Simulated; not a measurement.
# C15H15Br3MoN3: single-point calculation

System: C15H15Br3MoN3 (mer-MoBr3(py)3), multiplicity 4.
Method: UKS PBE0-D4/def2-SVP.

The geometry comes from this level: r2SCAN-D4/def2-SVP.

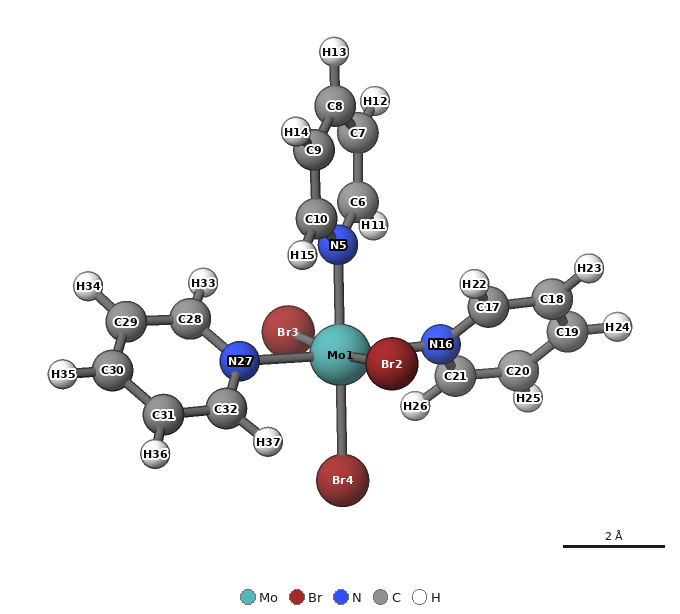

**Figure 1.** The structure as given in the input (ball-and-stick view, seen at a tilt; atoms are numbered from 1 in the order of the input). Sticks mark near contacts. Bond lengths as drawn: Br–Mo 2.54 to 2.58 Å, C–C 1.39 to 1.40 Å, C–H 1.09 Å, C–N 1.35 Å and Mo–N 2.20 to 2.22 Å.

**The input**
```yaml
crystal:
  periodic: [false, false, false]
  atoms:
    - {symbol: Mo, position_ang: [1.107038, -0.004627, 0.004619]}
    - {symbol: Br, position_ang: [0.959103, -0.037342, 2.580977]}
    - {symbol: Br, position_ang: [0.975967, 0.030232, -2.572711]}
    - {symbol: Br, position_ang: [3.642158, -0.015466, 0.013113]}
    - {symbol: N, position_ang: [-1.111918, 0.004312, -0.002291]}
    - {symbol: C, position_ang: [-1.798973, 0.831548, -0.820409]}
    - {symbol: C, position_ang: [-3.190223, 0.873381, -0.844840]}
    - {symbol: C, position_ang: [-3.910890, 0.016368, -0.009347]}
    - {symbol: C, position_ang: [-3.201876, -0.846850, 0.829731]}
    - {symbol: C, position_ang: [-1.810220, -0.817048, 0.812222]}
    - {symbol: H, position_ang: [-1.194402, 1.454804, -1.484780]}
    - {symbol: H, position_ang: [-3.693870, 1.567387, -1.521686]}
    - {symbol: H, position_ang: [-5.004602, 0.021174, -0.012046]}
    - {symbol: H, position_ang: [-3.714852, -1.536356, 1.504155]}
    - {symbol: H, position_ang: [-1.214430, -1.445508, 1.479606]}
    - {symbol: N, position_ang: [1.076681, 2.190953, 0.018068]}
    - {symbol: C, position_ang: [0.270815, 2.879595, 0.853929]}
    - {symbol: C, position_ang: [0.226456, 4.270605, 0.869669]}
    - {symbol: C, position_ang: [1.052109, 4.984116, -0.002217]}
    - {symbol: C, position_ang: [1.892831, 4.271597, -0.859530]}
    - {symbol: C, position_ang: [1.877622, 2.879873, -0.824194]}
    - {symbol: H, position_ang: [-0.330766, 2.276893, 1.540097]}
    - {symbol: H, position_ang: [-0.442796, 4.778903, 1.567435]}
    - {symbol: H, position_ang: [1.044375, 6.077904, -0.009277]}
    - {symbol: H, position_ang: [2.562916, 4.781330, -1.555376]}
    - {symbol: H, position_ang: [2.515641, 2.275957, -1.473538]}
    - {symbol: N, position_ang: [1.058145, -2.199787, -0.010303]}
    - {symbol: C, position_ang: [0.253515, -2.880752, -0.853633]}
    - {symbol: C, position_ang: [0.199561, -4.271368, -0.873156]}
    - {symbol: C, position_ang: [1.013803, -4.992736, 0.002992]}
    - {symbol: C, position_ang: [1.852755, -4.288204, 0.868595]}
    - {symbol: C, position_ang: [1.847575, -2.896316, 0.836558]}
    - {symbol: H, position_ang: [-0.338598, -2.272082, -1.542783]}
    - {symbol: H, position_ang: [-0.467911, -4.773252, -1.577240]}
    - {symbol: H, position_ang: [0.998668, -6.086463, 0.007015]}
    - {symbol: H, position_ang: [2.513863, -4.804370, 1.568269]}
    - {symbol: H, position_ang: [2.484729, -2.298424, 1.492316]}
basis:
  gaussian: {orbitals: def2-SVP, fitting: {mean_field: def2-universal-jkfit}, initial_orbitals: start.molden}
magnetization: {spin_polarized: true, initial_magnetization: 3}
hamiltonian: {xc: pbe0, dispersion: d4}
output: {orbitals: {seedname: orbitals}}
```

Machine: 2 CPU threads, shared host.

Launch command:
```bash
dft run in.yaml --threads 2 --pin off --events-out ev --progress --plain --max-ram 32768MiB --backend cuda --devices 0, --max-vram 18GiB
```

**The program's output**
```
Functional definition: PBE0
  name "PBE0"
  cite "Adamo & Barone, J. Chem. Phys. 110, 6158 (1999) doi:10.1063/1.478522"
  cite "Perdew, Burke & Ernzerhof, Phys. Rev. Lett. 77, 3865 (1996) doi:10.1103/PhysRevLett.77.3865"
  parent pbe
  parameter a = 0.25
  parameter kappa = 0.804
  parameter beta = 0.06672455060314922
  exchange = (1 - a)*pbe_x(kappa = kappa, mu = beta*pi^2/3) + a*exact_x
  correlation = pbe_c(beta = beta)
2679 factors; integrals over basis functions are off by at most 2.1e-1 eV
mean field evaluation 1: about -232181.9146 eV, gradient 5.8e0 eV
mean field evaluation 2: about -232182.0905 eV, gradient 2.1e-1 eV
mean field evaluation 4: about -232182.0879 eV, gradient 8.0e-3 eV
mean field evaluation 8: about -232161.5110 eV, gradient 5.9e1 eV
mean field evaluation 16: about -232182.0920 eV, gradient 3.1e-1 eV
mean field evaluation 32: about -232182.0879 eV, gradient 6.6e-5 eV
mean field -232182.08789725 eV, -8532.5343515522 hartree, gradient 2.4e-5 eV, S^2 3.773618; 1 other end points of the search recorded, 0 dependent functions left out
reference -232182.08796167 eV, -8532.5343539197 hartree; 124, 121 occupied and 330, 333 virtual orbitals, 2679 factors
Total energy: -232183.74614297 eV, -8532.5952909586 hartree
```

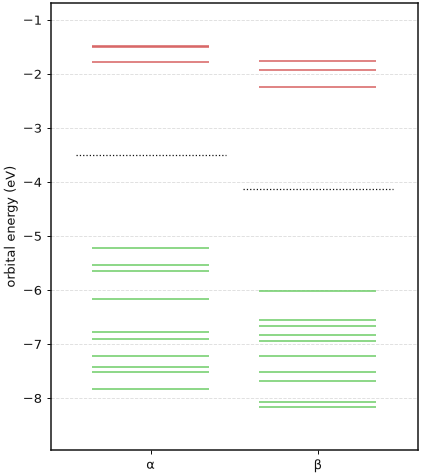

**Figure 2.** Orbital energies near the frontier for α and β spins; the dotted line parts filled from empty levels, and levels within 0.02 eV of each other stand side by side. α: highest filled −5.23 eV, lowest empty −1.78 eV, 3.45 eV apart; β: highest filled −6.02 eV, lowest empty −2.25 eV, 3.77 eV apart.

**Results in brief**

```csv
quantity,value
outcome,converged
total energy,−232183.7461 eV
mean-field energy,−232182.0880 eV
dispersion energy,−1.6582 eV
⟨S²⟩,3.774
SCF solution under orbital rotations,stable
HOMO (either spin),−5.23 eV
LUMO (either spin),−2.25 eV
wall time,18 s (CPU time 15 s)
peak memory,1 GiB
```

Hardware used: one NVIDIA H100 GPU, with 2 threads of AMD EPYC 7R13. The machine and GPU were shared with other jobs. The program was a development build.
